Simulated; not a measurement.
# MgB2C2 (Pnnm): V_C-H, q = +1

How does the lattice of MgB2C2 (Pnnm) respond to V_C-H at charge +1, and which states lie at the filling edge? The model is a cell of 80 host atoms with 1 C taken out and 1 H put in.

Program: an electronic-structure code. Level of theory: plane-wave PAW DFT, PBEsol; relaxation and single points of a defect supercell at fixed charge in a uniform background. Results are calculated unless marked as measured.

**1. Starting point**

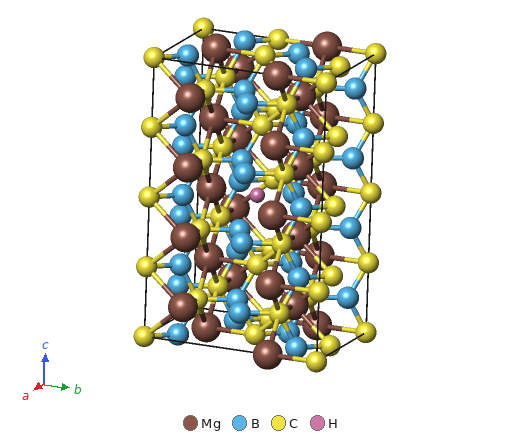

The starting structure, seen slightly off an axis (magnesium brown, boron blue, carbon yellow, hydrogen pink). Some periodic images of atoms are drawn too.

The cell holds 80 atoms: 16 Mg, 32 B, 31 C and 1 H. Its edges and angles: a = 8.529 Å, b = 8.529 Å, c = 11.064 Å, α = 90.0°, β = 90.0°, γ = 65.6°. It derives from MgB2C2 (space group Pnnm). Nearest the centre at fractional (0.497, 0.283, 0.625): H80 at 0.13 Å, B45 at 1.57 Å, B71 at 1.59 Å, B52 at 1.59 Å, Mg63 at 2.32 Å, Mg44 at 2.32 Å, Mg42 at 2.40 Å, C76 at 2.72 Å. The cell carries charge +1.

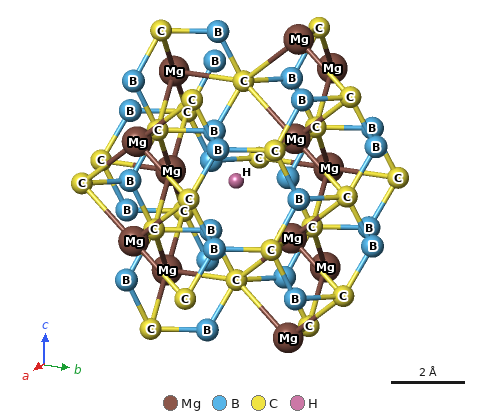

The atoms within 5 Å of the centre.

Coordinates:

```xyz
80
Lattice="4.6170 7.1710 0.0000 -4.6170 7.1710 0.0000 0.0000 0.0000 11.0636" Properties=species:S:1:pos:R:3 pbc="T T T"
Mg   -2.3085    3.5855    1.3829
Mg    2.3085    3.5855    1.3829
Mg    0.0000    0.0000    0.0000
Mg    0.0000    7.1710    0.0000
B    -0.5350    5.2320    1.3829
B    -0.5350   12.4030    1.3829
B     0.5350    1.9390    1.3829
B     0.5350    9.1100    1.3829
B    -1.7735    8.8175    0.0000
B     2.8435    8.8175    0.0000
B    -2.8435    5.5245    0.0000
B     1.7735    5.5245    0.0000
C    -0.9958    1.5835    1.3829
C    -0.9958    8.7545    1.3829
C     0.9958    5.5875    1.3829
C     0.9958   12.7585    1.3829
C    -1.3128    5.1690    0.0000
C     3.3043    5.1690    0.0000
C    -3.3043    9.1730    0.0000
C     1.3128    9.1730    0.0000
Mg   -2.3085    3.5855    4.1488
Mg    2.3085    3.5855    4.1488
Mg    0.0000    0.0000    2.7659
Mg    0.0000    7.1710    2.7659
B    -0.5350    5.2320    4.1488
B    -0.5350   12.4030    4.1488
B     0.5350    1.9390    4.1488
B     0.5350    9.1100    4.1488
B    -1.7735    8.8175    2.7659
B     2.8435    8.8175    2.7659
B    -2.8435    5.5245    2.7659
B     1.7735    5.5245    2.7659
C    -0.9958    1.5835    4.1488
C    -0.9958    8.7545    4.1488
C     0.9958    5.5875    4.1488
C     0.9958   12.7585    4.1488
C    -1.3128    5.1690    2.7659
C     3.3043    5.1690    2.7659
C    -3.3043    9.1730    2.7659
C     1.3128    9.1730    2.7659
Mg   -2.3085    3.5855    6.9147
Mg    2.3085    3.5855    6.9147
Mg    0.0000    0.0000    5.5318
Mg    0.0000    7.1710    5.5318
B    -0.5350    5.2320    6.9147
B    -0.5350   12.4030    6.9147
B     0.5350    1.9390    6.9147
B     0.5350    9.1100    6.9147
B    -1.7735    8.8175    5.5318
B     2.8435    8.8175    5.5318
B    -2.8435    5.5245    5.5318
B     1.7735    5.5245    5.5318
C    -0.9958    1.5835    6.9147
C    -0.9958    8.7545    6.9147
C     0.9958   12.7585    6.9147
C    -1.3128    5.1690    5.5318
C     3.3043    5.1690    5.5318
C    -3.3043    9.1730    5.5318
C     1.3128    9.1730    5.5318
Mg   -2.3085    3.5855    9.6806
Mg    2.3085    3.5855    9.6806
Mg    0.0000    0.0000    8.2977
Mg    0.0000    7.1710    8.2977
B    -0.5350    5.2320    9.6806
B    -0.5350   12.4030    9.6806
B     0.5350    1.9390    9.6806
B     0.5350    9.1100    9.6806
B    -1.7735    8.8175    8.2977
B     2.8435    8.8175    8.2977
B    -2.8435    5.5245    8.2977
B     1.7735    5.5245    8.2977
C    -0.9958    1.5835    9.6806
C    -0.9958    8.7545    9.6806
C     0.9958    5.5875    9.6806
C     0.9958   12.7585    9.6806
C    -1.3128    5.1690    8.2977
C     3.3043    5.1690    8.2977
C    -3.3043    9.1730    8.2977
C     1.3128    9.1730    8.2977
H     1.1176    5.6208    6.9147
```

Screening for the image-charge correction: ε∞ = (10.49, 6.47, 9.37), ε0 = (15.98, 10.31, 13.23), computed on the host (DFPT, PBEsol).

The cell's shortest repeat is 8.5 Å.

The total moment is held at 2 μB.

**2. Relaxation, PBEsol**

The atoms start from small random displacements, which break the site symmetry. Forces are taken at the zone centre alone. The cell holds 1 electron fewer than the neutral one, with a uniform background that keeps it neutral on the whole. The moment is locked at 2 μB to get this spin state; other moments, where tried, are runs of their own.

Contents of qp1_M2.relax/input.yaml:

```yaml
crystal:
  lattice:
    - [4.61704896, 7.1710112, 0.0]
    - [-4.61704896, 7.1710112, 0.0]
    - [0.0, 0.0, 2.76589616]
  atoms:
    - { symbol: Mg, position: [0.0, 0.5, 0.5] }
    - { symbol: Mg, position: [0.5, 0.0, 0.5] }
    - { symbol: Mg, position: [0.0, 0.0, 0.0] }
    - { symbol: Mg, position: [0.5, 0.5, 0.0] }
    - { symbol: B, position: [0.30686491, 0.42274145, 0.5] }
    - { symbol: B, position: [0.80686491, 0.92274145, 0.5] }
    - { symbol: B, position: [0.19313509, 0.07725855, 0.5] }
    - { symbol: B, position: [0.69313509, 0.57725855, 0.5] }
    - { symbol: B, position: [0.42274145, 0.80686491, 0.0] }
    - { symbol: B, position: [0.92274145, 0.30686491, 0.0] }
    - { symbol: B, position: [0.07725855, 0.69313509, 0.0] }
    - { symbol: B, position: [0.57725855, 0.19313509, 0.0] }
    - { symbol: C, position: [0.00257364, 0.21824658, 0.5] }
    - { symbol: C, position: [0.50257364, 0.71824658, 0.5] }
    - { symbol: C, position: [0.49742636, 0.28175342, 0.5] }
    - { symbol: C, position: [0.99742636, 0.78175342, 0.5] }
    - { symbol: C, position: [0.21824658, 0.50257364, 0.0] }
    - { symbol: C, position: [0.71824658, 0.00257364, 0.0] }
    - { symbol: C, position: [0.28175342, 0.99742636, 0.0] }
    - { symbol: C, position: [0.78175342, 0.49742636, 0.0] }
  supercell: [1, 1, 4]
  defects:
    - { vacancy: 54 }
    - { interstitial: { symbol: H, position: [0.512938, 0.270882, 0.625] } }
total_charge: 1
basis:
  ecutwfc: 420
  xc_grid: 2
hamiltonian:
  xc: pbesol
kpoints:
  mp_grid: { grid: [1, 1, 1] }
magnetization:
  spin_polarized: true
  initial_magnetization: 2
  spin_locking: { lock_magnetization: hard }
scf:
  occupations: { method: fixed }
  max_iter: 80
output:
  forces: true
  charged_corrections:
    epsilon: [10.49, 6.47, 9.37]
    static_epsilon: [15.98, 10.31, 13.23]
    defect_position: [0.497092, 0.282568, 0.625]
relax:
  f_tol: 0.02
  max_steps: 80
  random_displacement: { seed: 5003 }
checkpoint:
  write: "../qp1_M2.relax.run"
  compress: false
  write_wavefunctions: true
  write_every: 100000
```

Command:

```console
$ dft run input.yaml --threads 4 --pin off --max-ram 6594MiB --backend cpu --events-out ev --progress --plain --runs-dir out
```

Numbers of over 12 decimals in the logs are rounded to 6 here.

What it wrote:

```text
[... repeated set-up lines and file paths are left out, and long positions are rounded to six places ...]
Engine: dft, x86_64-unknown-linux-gnu
Pseudopotentials: kind: paw
Pseudopotential: Mg, paw, valence charge 10, recommended cutoff 420 eV (normal), Mg.paw
Pseudopotential: B, paw, valence charge 3, recommended cutoff 420 eV (normal), B.paw
Pseudopotential: C, paw, valence charge 4, recommended cutoff 420 eV (normal), C.paw
Pseudopotential: H, paw, valence charge 1, recommended cutoff 420 eV (normal), H.paw
Functional definition: PBEsol
  exchange = pbesol_x
  correlation = pbesol_c
Crystal: 80 atoms, lattice volume = 732.606 Å³
Basis set: ecut = 420 eV, 14317 PW (Γ), exchange–correlation on 120×120×150 points (8 copies of the dense FFT grid, shifted against one another)
Bands: 271, of which v1, the nominal top of the filled ones, is band 190 counted from 1 (189 counted from 0)
Symmetry: 1 space group operations
k-points: 1
Non-local potential: Mg, projectors of the file, l = 0: 3, l = 1: 2, l = 2: 1
Non-local potential: B, projectors of the file, l = 0: 2, l = 1: 2, l = 2: 1
Non-local potential: C, projectors of the file, l = 0: 2, l = 1: 2, l = 2: 1
Non-local potential: H, projectors of the file, l = 0: 2, l = 1: 1
PAW form: soft (Blöchl's): semilocal exchange-correlation on the pseudo side does not see the compensation charge
PAW frozen core: Mg, regenerated for the run's functional, and the local potential with it (the file was generated under x = pbe(κ = 0.804, μ = 0.219515), c = pbe(β = 0.066725))
PAW frozen core: B, regenerated for the run's functional, and the local potential with it (the file was generated under x = pbe(κ = 0.804, μ = 0.219515), c = pbe(β = 0.066725))
PAW frozen core: C, regenerated for the run's functional, and the local potential with it (the file was generated under x = pbe(κ = 0.804, μ = 0.219515), c = pbe(β = 0.066725))
PAW one-centre angular grid: Mg, 110 points (default); XC on 64 Gauss nodes
PAW one-centre angular grid: B, 110 points (default); XC on 64 Gauss nodes
PAW one-centre angular grid: C, 110 points (default); XC on 64 Gauss nodes
PAW one-centre angular grid: H, 110 points (default); XC on 64 Gauss nodes
Initial density: superposition of atomic densities (chi_scale 0.1, normalization cell, long waves kept (reshape's long-wave potential 0.13 eV rms))
Starting moments: Σ|m| = 2 μB on 80 of 80 sites
Initial wavefunctions: pseudopotential atomic-orbital guess
Functional: x = pbesol(κ = 0.804, μ = 0.123457), c = pbesol(β = 0.046)
SCF iter   1: F=—  HF=-43187.453192 eV  |F-HF|=—  |Δ(HF+E_count)|=         —  Δρ=5.66e-2 (↑5.44e-2 ↓5.66e-2)  dr2=1.11e2  dr2_m=1.32e-1  M=2.000 μB ∫|m|=2.005 μB  β_m=0.30  ethr=3.10e-3  ⟨swp⟩=5.0  Hψ=1726  notcnv=0  defer=150
preconditioner: auto → Resta (q_TF=auto, 2.446 Å⁻¹)  ε∞=3.8  [insulator: Δε(μ)=0.119 eV  Ē_g=13.109 eV  n_scr=194 (ndim 8)  ℏωp=21.8 eV  f_vac=0.000  ε∞_Penn≈3.8]
spin=Collinear: Resta preconditioning applied to the charge; magnetization (m = ρ↑ − ρ↓) channel mixes plain (no charge-response kernel on spin).
SCF iter   2: F=—  HF=-43166.172414 eV  |F-HF|=—  |Δ(HF+E_count)|=    2.13e1  Δρ=3.61e-2 (↑3.49e-2 ↓3.61e-2)  dr2=4.39e1  dr2_m=7.57e-2  M=2.000 μB ∫|m|=2.010 μB  β_m=0.54  ethr=3.10e-3  ⟨swp⟩=2.0  Hψ=811  notcnv=0  defer=153
SCF iter   3: F=—  HF=-43151.358351 eV  |F-HF|=—  |Δ(HF+E_count)|=    1.48e1  Δρ=7.29e-3 (↑7.11e-3 ↓7.29e-3)  dr2=1.93e0  dr2_m=6.19e-3  M=2.000 μB ∫|m|=2.095 μB  β_m=0.63  ethr=3.10e-3  ⟨swp⟩=2.5  Hψ=742  notcnv=0  defer=155
SCF iter   4: F=—  HF=-43150.851743 eV  |F-HF|=—  |Δ(HF+E_count)|=   5.07e-1  Δρ=2.52e-3 (↑2.52e-3 ↓1.97e-3)  dr2=2.70e-1  dr2_m=4.06e-3  M=2.000 μB ∫|m|=2.126 μB  β_m=0.69  ethr=5.07e-4  ⟨swp⟩=2.0  Hψ=777  notcnv=0  defer=157
SCF iter   5: F=—  HF=-43150.841214 eV  |F-HF|=—  |Δ(HF+E_count)|=   1.05e-2  Δρ=1.56e-3 (↑1.56e-3 ↓9.36e-4)  dr2=1.08e-1  dr2_m=1.99e-3  M=2.000 μB ∫|m|=2.133 μB  β_m=0.69  ethr=7.11e-5  ⟨swp⟩=3.0  Hψ=591  notcnv=0  defer=158
SCF iter   6: F=—  HF=-43150.836736 eV  |F-HF|=—  |Δ(HF+E_count)|=   4.48e-3  Δρ=4.37e-4 (↑4.37e-4 ↓3.69e-4)  dr2=1.07e-2  dr2_m=9.33e-5  M=2.000 μB ∫|m|=2.144 μB  β_m=0.69  ethr=2.83e-5  ⟨swp⟩=3.0  Hψ=562  notcnv=0  defer=158
SCF iter   7: F=—  HF=-43150.837688 eV  |F-HF|=—  |Δ(HF+E_count)|=   9.51e-4  Δρ=1.64e-4 (↑1.64e-4 ↓1.60e-4)  dr2=1.20e-3  dr2_m=5.84e-6  M=2.000 μB ∫|m|=2.147 μB  β_m=0.77  ethr=2.82e-6  ⟨swp⟩=2.5  Hψ=587  notcnv=0  defer=158
SCF iter   8: F=—  HF=-43150.838300 eV  |F-HF|=—  |Δ(HF+E_count)|=   6.12e-4  Δρ=6.20e-5 (↑6.20e-5 ↓5.65e-5)  dr2=1.81e-4  dr2_m=6.72e-7  M=2.000 μB ∫|m|=2.148 μB  β_m=0.76  ethr=3.17e-7  ⟨swp⟩=2.0  Hψ=708  notcnv=0  defer=154
SCF iter   9: F=—  HF=-43150.838342 eV  |F-HF|=—  |Δ(HF+E_count)|=   4.18e-5  Δρ=1.65e-5 (↑1.65e-5 ↓1.55e-5)  dr2=8.76e-6  dr2_m=7.82e-8  M=2.000 μB ∫|m|=2.148 μB  β_m=0.79  ethr=2.63e-9  ⟨swp⟩=3.0  Hψ=1677  notcnv=0
SCF iter  10: F=-43150.838347 eV  HF=-43150.838347 eV  |F-HF|=1.28e-7  |Δ(HF+E_count)|=   4.72e-6  Δρ=5.10e-6 (↑5.10e-6 ↓4.84e-6)  dr2=8.23e-7  dr2_m=1.10e-8  M=2.000 μB ∫|m|=2.147 μB  ethr=2.30e-9  ⟨swp⟩=3.0  Hψ=1212  notcnv=0
SCF 1 converged in 10 iterations: F = -43150.838347 eV  dr2 = 8.23e-7
  greatest PAW one-centre occupation: 1.000 electrons in one spin orbital (limit 2), on the Mg atom at site 62 (counted from 0), in its partial waves of l = 0
relax step   1: F+E_penalty+E_count = -43150.83834675 eV  Δ(F+E_penalty+E_count) = +0.000e0 eV  max|allowed force component| = 4.176e0 eV/Å  Δτ_max = 0.0000 Å  (10 SCF iters, dr2 threshold 1.00e-5 eV, accepted)
[... the SCF cycles and remarks between the steps are left out from here to the last step ...]
relax step   2: F+E_penalty+E_count = -43156.13514429 eV  Δ(F+E_penalty+E_count) = -5.297e0 eV  max|allowed force component| = 2.349e0 eV/Å  Δτ_max = 0.1560 Å  (7 SCF iters, dr2 threshold 1.00e-4 eV, accepted)
relax step   3: F+E_penalty+E_count = -43157.93700801 eV  Δ(F+E_penalty+E_count) = -1.802e0 eV  max|allowed force component| = 7.197e-1 eV/Å  Δτ_max = 0.1685 Å  (7 SCF iters, dr2 threshold 1.00e-4 eV, accepted)
relax step   4: F+E_penalty+E_count = -43158.08988841 eV  Δ(F+E_penalty+E_count) = -1.529e-1 eV  max|allowed force component| = 5.160e-1 eV/Å  Δτ_max = 0.0832 Å  (7 SCF iters, dr2 threshold 4.86e-5 eV, accepted)
relax step   5: F+E_penalty+E_count = -43158.18004894 eV  Δ(F+E_penalty+E_count) = -9.016e-2 eV  max|allowed force component| = 3.679e-1 eV/Å  Δτ_max = 0.1764 Å  (7 SCF iters, dr2 threshold 2.50e-5 eV, accepted)
[...]
relax step  12: F+E_penalty+E_count = -43158.32015688 eV  Δ(F+E_penalty+E_count) = -2.479e-2 eV  max|allowed force component| = 3.491e-1 eV/Å  Δτ_max = 0.0570 Å  (9 SCF iters, accepted)
relax step  13: F+E_penalty+E_count = -43158.32558305 eV  Δ(F+E_penalty+E_count) = -5.426e-3 eV  max|allowed force component| = 8.454e-2 eV/Å  Δτ_max = 0.1000 Å  (5 SCF iters, dr2 threshold 1.00e-4 eV, accepted)
relax step  14: F+E_penalty+E_count = -43158.32828903 eV  Δ(F+E_penalty+E_count) = -2.706e-3 eV  max|allowed force component| = 8.006e-2 eV/Å  Δτ_max = 0.0710 Å  (7 SCF iters, dr2 threshold 4.47e-7 eV, accepted)
relax step  15: F+E_penalty+E_count = -43158.32893645 eV  Δ(F+E_penalty+E_count) = -6.474e-4 eV  max|allowed force component| = 2.797e-2 eV/Å  Δτ_max = 0.0116 Å  (6 SCF iters, dr2 threshold 4.01e-7 eV, accepted)
SCF iter   1: F=—  HF=-43158.328943 eV  |F-HF|=—  |Δ(HF+E_count)|=         —  Δρ=8.86e-5 (↑8.86e-5 ↓7.82e-5)  dr2=2.21e-4  dr2_m=4.77e-6  M=2.000 μB ∫|m|=2.213 μB  β_m=0.30  ethr=3.64e-7  ⟨swp⟩=4.0  Hψ=930  notcnv=0  defer=158
SCF iter   2: F=—  HF=-43158.328910 eV  |F-HF|=—  |Δ(HF+E_count)|=   3.31e-5  Δρ=5.90e-5 (↑5.90e-5 ↓5.45e-5)  dr2=7.83e-5  dr2_m=2.09e-6  M=2.000 μB ∫|m|=2.213 μB  β_m=0.54  ethr=5.81e-8  ⟨swp⟩=1.0  Hψ=558  notcnv=0  defer=152
SCF iter   3: F=—  HF=-43158.329119 eV  |F-HF|=—  |Δ(HF+E_count)|=   2.08e-4  Δρ=1.33e-5 (↑1.33e-5 ↓1.27e-5)  dr2=3.22e-6  dr2_m=1.84e-7  M=2.000 μB ∫|m|=2.213 μB  β_m=0.63  ethr=2.06e-8  ⟨swp⟩=2.0  Hψ=737  notcnv=0  defer=152
SCF iter   4: F=—  HF=-43158.329119 eV  |F-HF|=—  |Δ(HF+E_count)|=   4.09e-8  Δρ=3.34e-6 (↑3.01e-6 ↓3.34e-6)  dr2=2.24e-7  dr2_m=2.23e-8  M=2.000 μB ∫|m|=2.213 μB  β_m=0.72  ethr=8.47e-10  ⟨swp⟩=2.0  Hψ=738  notcnv=0  defer=152
iter 5 did not close the SCF: its close was put off for a magnetic moment that had not settled (scf_convergence_deferred on its scf_iter line)
SCF iter   5: F=-43158.329119 eV  HF=-43158.329119 eV  |F-HF|=1.53e-8  |Δ(HF+E_count)|=   6.84e-8  Δρ=1.38e-6 (↑1.17e-6 ↓1.38e-6)  dr2=4.57e-8  dr2_m=4.93e-9  M=2.000 μB ∫|m|=2.213 μB  β_m=0.79  ethr=2.63e-11  ⟨swp⟩=4.0  Hψ=1313  notcnv=0
iter 6 did not close the SCF: its close was put off for a magnetic moment that had not settled (scf_convergence_deferred on its scf_iter line)
SCF iter   6: F=-43158.329119 eV  HF=-43158.329119 eV  |F-HF|=1.78e-9  |Δ(HF+E_count)|=   1.15e-8  Δρ=4.22e-7 (↑4.22e-7 ↓3.86e-7)  dr2=4.67e-9  dr2_m=5.69e-10  M=2.000 μB ∫|m|=2.213 μB  β_m=0.82  ethr=1.20e-11  ⟨swp⟩=1.5  Hψ=1174  notcnv=0
SCF iter   7: F=-43158.329119 eV  HF=-43158.329119 eV  |F-HF|=1.24e-10  |Δ(HF+E_count)|=   1.23e-9  Δρ=1.47e-7 (↑1.47e-7 ↓1.19e-7)  dr2=4.44e-10  dr2_m=6.53e-11  M=2.000 μB ∫|m|=2.213 μB  ethr=1.23e-12  ⟨swp⟩=1.0  Hψ=1190  notcnv=0
SCF 16 converged in 7 iterations: F = -43158.329119 eV  dr2 = 4.44e-10
relax step  16: F+E_penalty+E_count = -43158.32911874 eV  Δ(F+E_penalty+E_count) = -1.823e-4 eV  max|allowed force component| = 1.103e-2 eV/Å  Δτ_max = 0.0044 Å  (7 SCF iters, accepted)
NSCF: frozen V_eff on 1 k-points
the band table was solved once a step of the walk had ended and its energy, with any forces and stress, was formed, with the checks that follow a solve (2530 applications of the Hamiltonian). They found nothing against the state; [...]
SCF converged after 7 iterations
Stability checked in part: among states of this total moment the steps that led to this state did not find it unstable. No probe was made; neither looks for a lower state of another moment (fixed_total_moment; see scf.lower_state_search)
Magnetization: 2.0000 μB (191.0000 up, 189.0000 down)
Absolute magnetization: 2.2157 μB (∫|ρ↑−ρ↓|, with the PAW one-centre terms)
Spin contamination: 0.0093 ħ² per cell (⟨S²⟩ above its minimum at these occupations)
Per-site moments (μB) at R_I (Å): [(0.00261195, 0.953301), (0.000859846, 0.948323), (0.00149781, 0.952849), [... 77 left out ...]
Free energy (F): -43158.329119 eV
Harris-Foulkes:  -43158.329119 eV  (|F-HF|=1.24e-10)
Internal energy: -43158.329119 eV  (E = F + TS)
E sigma→0 (E₀):  -43158.329119 eV
Fermi energy:    8.745296 (↑ 8.933688, ↓ 7.742122) eV
--- Per-component energies (eV) ---
  E_band       = -4906.549480
  E_kinetic    = 5597.602550
  E_local      = -30208.087965  (includes V_loc(G=0)·N_el)
  E_nonlocal   = 2745.545837
  E_hartree    = 10672.834562
  E_xc         = -2984.784386
  E_vxc        = -3684.868662  (∫ρ·V_xc dr)
  E_paw        = -9858.878515  (= ΣΔE_a)
  E_vpaw       = -702.409254  (= ΣTr[D̂ρ^β])
  E_aug_tail   = -0.001138  (compensation charges beyond the density's cutoff)
  E_ewald      = -19124.626726
  E_core_change = 2.066662  (= ΣΔE_core)
  E_smearing   = -0.000000  (= −TS)
  E_closure    = -0.000000  (closes the sum)
  E_deformation_potential = 16.476670  (in the stress; not in F)
  Σ components = -43158.329119   (vs F -43158.329119, Δ=0.00e0)
--- Forces (eV/Å), atoms counted from 1 ---
  atom   1  Mg     0.00007471    -0.00019293    -0.00008154
  atom   2  Mg     0.00095861    -0.00040563    -0.00036052
  [... 39 atoms left out ...]
  atom  42  Mg    -0.00362527     0.00230222    -0.00043201
  [... 1 atom left out ...]
  atom  44  Mg    -0.00218763    -0.00097985     0.00151894
  atom  45  B      0.01103087     0.00284251    -0.00349408
  [... 6 atoms left out ...]
  atom  52  B      0.00357145    -0.00472129    -0.00823723
  [... 3 atoms left out ...]
  atom  56  C     -0.00036358    -0.00047413    -0.00156948
  [... 6 atoms left out ...]
  atom  63  Mg    -0.00042290     0.00009978    -0.00038968
  [... 7 atoms left out ...]
  atom  71  B     -0.00017006    -0.00007555    -0.00059468
  [... 4 atoms left out ...]
  atom  76  C     -0.00088667    -0.00191574     0.00273669
  atom  77  C      0.00145034    -0.00082897     0.00155658
  [... 2 atoms left out ...]
  atom  80  H     -0.00829417     0.00163273     0.00209847
  max |Σ_I F_I| component: 1.59e-5 eV/Å
--- Charged-cell corrections in eV (Makov–Payne, q = +1.000 e, ε = [15.980, 10.310, 13.230]) ---
  F (periodic)     = -43158.329119  (uncorrected; the corrections below are reported, never added to it)
  E_corr1          = +0.170678  (monopole, q²α_M/2ε̄L, of the cell on which ε is isotropic)
  F Makov-Payne    = -43158.158441  (F + E_corr1; no measured alignment; for a localised charge, not one spread in a band: unchecked)
  no potential alignment in this run, which stands beside a crystal: run the host's input off dft write-host-input, and read the two finished runs by dft place-levels (neither reads a slab, a wire or a sheet, whose cell leaves a vacuum)
--- Band table (eV) ---
  k-point 0 ↑: bands = ["-67.0776", "-66.9123", "-66.8992", "-66.8521", [... 263 left out ...] "17.1295", "17.2691", "17.4374", "17.4641"]
  k-point 0 ↓: bands = ["-67.0752", "-66.9118", "-66.8871", "-66.8517", [... 263 left out ...] "17.1733", "17.3713", "17.4771", "17.5077"]
--- Relaxed structure (16 steps of the walk, 15 accepted, 0 SCFs on fresh bases) ---
  F+E_penalty+E_count = -43158.32911874 eV   max|allowed force component| = 1.103e-2 eV/Å
  atoms:
    - { symbol: Mg, position: [-0.000770, 0.499881, 0.124845] }
    - { symbol: Mg, position: [0.500660, -0.001165, 0.124727] }
    [... 39 atoms left out ...]
    - { symbol: Mg, position: [0.505916, -0.007314, 0.625753] }
    [... 1 atom left out ...]
    - { symbol: Mg, position: [0.492863, 0.508156, 0.499487] }
    - { symbol: B, position: [0.296412, 0.413422, 0.624210] }
    [... 6 atoms left out ...]
    - { symbol: B, position: [0.605068, 0.181304, 0.474145] }
    [... 3 atoms left out ...]
    - { symbol: C, position: [0.222497, 0.497055, 0.499663] }
    [... 6 atoms left out ...]
    - { symbol: Mg, position: [0.495103, 0.505829, 0.750601] }
    [... 7 atoms left out ...]
    - { symbol: B, position: [0.616327, 0.184544, 0.778238] }
    [... 4 atoms left out ...]
    - { symbol: C, position: [0.225037, 0.497306, 0.749251] }
    - { symbol: C, position: [0.725585, 0.002279, 0.747951] }
    [... 2 atoms left out ...]
    - { symbol: H, position: [0.409550, 0.260308, 0.622114] }
```

It took 86 s on 4 threads of Intel Xeon Platinum 8375C at 2.90GHz (Ice Lake), shared host; peak memory 1.5 GiB; 5.3 min of CPU time.

(Part 1 of 2 ends here.)

[Logs are printed without paths, hosts, clocks, repeated set-up lines and the standing remarks that a program may print on its own settings, such as how far it seeks lower states.]

[Hosts, paths, dates, database ids (printed as entryN), source tags and the programs' standing remarks are cut or masked in the printed files.]

[A defect's name tells the site on which it was built; relaxed atoms can leave that site.]

[For some hosts the program warned that the k-mesh of the response run may be too coarse for force constants and the static dielectric constant; such warnings are not shown here.]
